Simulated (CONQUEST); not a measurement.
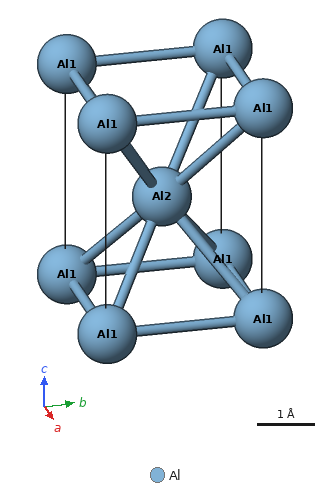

Fig. 1: The input geometry (ball-and-stick view of the cell of the calculation, seen at an oblique angle; atoms are numbered from 1 in the order of the input).

# Converge calculation, with input and output: Al

Al (2 atoms in the cell), computed with Kohn-Sham DFT of a periodic cell, LDA, PseudoDojo NC LDA, no spin polarisation (CONQUEST 1.3).

The structure derives from an entry of the Crystallography Open Database. It belongs to a series of runs on one base structure; here: grid_cutoff = 170.

**The input**
```
IO.Title Al
IO.Coordinates coords.dat
IO.FractionalAtomicCoords T
IO.Iprint 2
IO.Iprint_init 1
General.NumberOfSpecies 1
General.PseudopotentialType hamann
AtomMove.TypeOfRun static
AtomMove.FullStress T
Grid.GridCutoff 170
DM.SolutionMethod diagon
Diag.MPMesh T
Diag.GammaCentred T
Diag.MPMeshX 7
Diag.MPMeshY 7
Diag.MPMeshZ 5
Diag.kT 0.00183747
minE.SCTolerance 1e-6
SC.MaxIters 100
IO.AtomChargeOutput T
%block ChemicalSpeciesLabel
1 26.980 Al
%endblock
```

Hardware: 1 thread of Intel Xeon @ 2.60GHz (Ice Lake), 24 GiB of memory available, shared host.

Run as:
```bash
OMP_NUM_THREADS=1 Conquest
```

**What the program printed**
```
Simulation cell dimensions:     5.4112 a0 x     5.4112 a0 x     7.6527 a0

      Atomic coordinates (a0)
         Atom         X         Y         Z  Species
            1    5.2883    0.0826    0.0226        1
            2    2.6964    2.6512    3.7215        1

         Monkhorst-Pack mesh:   7 x   7 x   5 gamma-centred
        This calculation includes non-local pseudopotentials,
         with a maximum core radius of      8.23709393

    Job title: Al
    Job to be run: static calculation

    Ground state search:
      Support functions represented with PAO basis
      1:1 PAO to SF mapping
      Non-spin-polarised electrons
      Solving for the K matrix using diagonalisation
      Using Fermi-Dirac smearing

    Integration grid size:     32 x   32 x   48

    Integration grid spacing:  0.169 a0 x 0.169 a0 x 0.159 a0

    Number of species:  1
    --------------------------------------------------------
    |   #  mass (au)  Charge (e)  SF Rad (a0)  NSF  Label  |
    --------------------------------------------------------
    |   1     26.980       3.000        8.455   13  Al     |
    --------------------------------------------------------
          SCF tolerance:                 0.00000100
          SCF iterations:               100

    LibXC version:  6. 2. 2
    Using the LDA functional Slater exchange
    Using the LDA functional Perdew & Wang

           radial cut-off to be used is taken to be max PAO cut-off radius for this species:    8.237094

           greatest ang. mom. for making density from PAOs:  2
    Minimum blocs/proc is      768. Maximum blocs/proc is      768
    set_atom_dens: In set_atomic_density, electrons :       6.000000000000
 matrix_size & matrix_size_padH =           26          26

    Screened ion int: energy:      -2.390554554390 Ha

    new_SC_potl: Starting.  Tolerance:  0.10000E-05

    PulayMixSC: Starting Pulay mixing, A_up =  0.500 A_dn =  0.500
    PulayMixSC: Spin non-polarised calculation.
          Harris-Foulkes Energy            :        -4.717749785161558 Ha
          GroundState Energy (E-(1/2)TS)   :        -4.717845788068962 Ha
          Free Energy (E-TS)               :        -4.717941790976365 Ha
          DFT Total Energy                 :        -4.716263189356384 Ha
          Total number of electrons        :         5.999999999999940
    PulayMixSC: Pulay iteration     1 residual:              0.44675E-02
          Harris-Foulkes Energy            :        -4.716791640728875 Ha
          GroundState Energy (E-(1/2)TS)   :        -4.716897195299603 Ha
          Free Energy (E-TS)               :        -4.717002749870330 Ha
          DFT Total Energy                 :        -4.716530488428560 Ha
          Total number of electrons        :         6.000023308489427
    PulayMixSC: Pulay iteration     2 residual:              0.21217E-02
          Harris-Foulkes Energy            :        -4.716576015355614 Ha
          GroundState Energy (E-(1/2)TS)   :        -4.716677845570373 Ha
          Free Energy (E-TS)               :        -4.716779675785132 Ha
          DFT Total Energy                 :        -4.716544301811507 Ha
          Total number of electrons        :         6.000043473530516
    PulayMixSC: Pulay iteration     3 residual:              0.35694E-03
          Harris-Foulkes Energy            :        -4.716557025372540 Ha
          GroundState Energy (E-(1/2)TS)   :        -4.716660876606078 Ha
          Free Energy (E-TS)               :        -4.716764727839616 Ha
          DFT Total Energy                 :        -4.716556898411831 Ha
          Total number of electrons        :         6.000046292885994
    PulayMixSC: Pulay iteration     4 residual:              0.39924E-04
          Harris-Foulkes Energy            :        -4.716557135499510 Ha
          GroundState Energy (E-(1/2)TS)   :        -4.716660950729278 Ha
          Free Energy (E-TS)               :        -4.716764765959045 Ha
          DFT Total Energy                 :        -4.716557133133533 Ha
          Total number of electrons        :         6.000044981648586
    PulayMixSC: Pulay iteration     5 residual:              0.86635E-05
          Harris-Foulkes Energy            :        -4.716557076538794 Ha
          GroundState Energy (E-(1/2)TS)   :        -4.716660894202094 Ha
          Free Energy (E-TS)               :        -4.716764711865395 Ha
          DFT Total Energy                 :        -4.716557076478068 Ha
          Total number of electrons        :         6.000044932457612
    PulayMixSC: Pulay iteration     6 residual:              0.41655E-06
    PulayMixSC: Reached SCF tolerance of  0.41655E-06 after      6 iterations
      | Number of electrons      =         6.000045
      |* band energy as 2Tr[K.H] =        -2.280113621395650 Ha
      |  screened ion-ion energy =        -2.390554554389711 Ha
      |  Ha correction           =         0.000590689496393 Ha
      |  XC correction           =        -0.046479183946553 Ha
      | GS Energy as E-(1/2)TS   =        -4.716660894202094 Ha
      | Free Energy as E-TS      =        -4.716764711865395 Ha
      |* Harris-Foulkes energy   =        -4.716557076538794 Ha
      |* DFT total energy        =        -4.716557076478068 Ha
      |  estimated accuracy      =        -0.000000000060726 Ha

    force: Forces on atoms (Ha/a0)
    force:  Atom   X              Y              Z
    force:     1   0.0017636321  -0.0020029026  -0.0038600839
    force:     2  -0.0017059465   0.0019379566   0.0037948555

    force: Maximum force :        0.00386008(Ha/a0) on atom         1 in z direction
    force: Force Residual:        0.00464161 Ha/a0
    force: Total stress:          1.87144362     0.23304144     0.16324680 GPa
                             0.23304144     1.88148553    -0.15351767
                             0.16324680    -0.15351767     4.10489737
    force: Average pressure:     -2.61927551 GPa

    force: Finished force
    get_E_and_F: Change in energy during last step of electronic optimisation:  0.58961E-07

    BIBLIOGRAPHY: Please consider citing the following references in the conquest.bib file

    CONQUEST:         Bowler2002pt, Miyazaki2004, Nakata2020
    Basis:            Bowler2019
    DM:               Bowler:2006xr
    Pseudopotentials: Hamann2013, Bowler2019
    XC references from LibXC:
      P. A. M. Dirac.,  Math. Proc. Cambridge Philos. Soc. 26, 376 (1930)
```

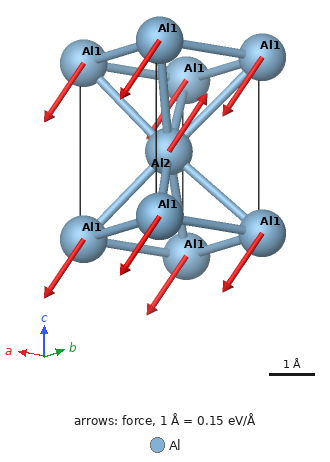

Fig. 2: Forces on the atoms as red arrows (ball-and-stick view of the cell of the calculation, seen at an oblique angle; atoms are numbered from 1 in the order of the input). The largest act on Al1, Al2 (0.24 eV/Å). The geometry is not a stationary point of this energy.

**Key numbers**

| quantity | value |
| --- | --- |
| outcome | converged |
| space group (tolerance 0.01 Å) | P-1 (2) |
| electrons treated | 6 |
| free energy | −128.3497 eV |
| Fermi energy of the self-consistent step | −5.893 eV |
| gap on the k-point mesh | none (metallic) |
| pressure | −2.62 GPa |
| largest force (length of the vector) | 0.241 eV/Å |
| wall time | 34 s |
| peak memory | 0.56 GiB |
